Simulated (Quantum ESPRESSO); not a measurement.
# Electron bands of NH₄Br

NH₄Br in the cubic space group P4̄3m, with a = 4.000 Å. The bands below were taken from a PBEsol calculation with spin–orbit coupling by Quantum ESPRESSO (a plane-wave cutoff of 980 eV). Dots are the computed points. Zero is the top of the valence band.

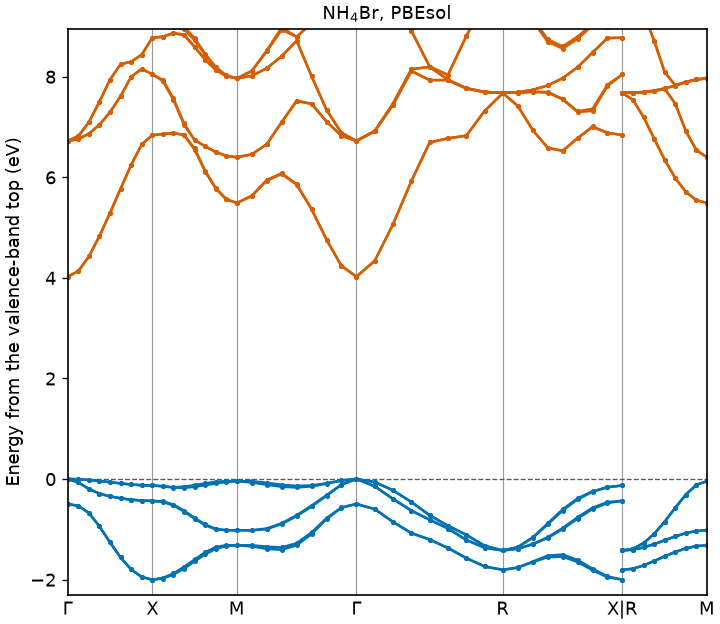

**Where on the path does the valence band peak?** At Γ.

**Where does the lowest empty state lie?** At Γ.

**Is the gap on this path direct, and how large is it?** Direct, 4.02 eV.

Gaps from PBEsol tend to fall short of measured ones, often by a third or more.

Measured cost of this study's runs, whether or not they are used above (Quantum ESPRESSO's pw.x, PBEsol, spin-orbit, H4BrN, 6 atoms, cutoff 72 Ry), all on 4 MPI ranks of Arm Neoverse V2, shared host:

| run | k-mesh | wall time |
| --- | --- | --- |
| SCF | 6×6×6 | 19 s |
| bands at fixed density | – | 15 s |

Each time is that of one step. Some steps read the files of earlier runs, which need not all be listed here.

[This study's Quantum ESPRESSO runs used version 7.5.]
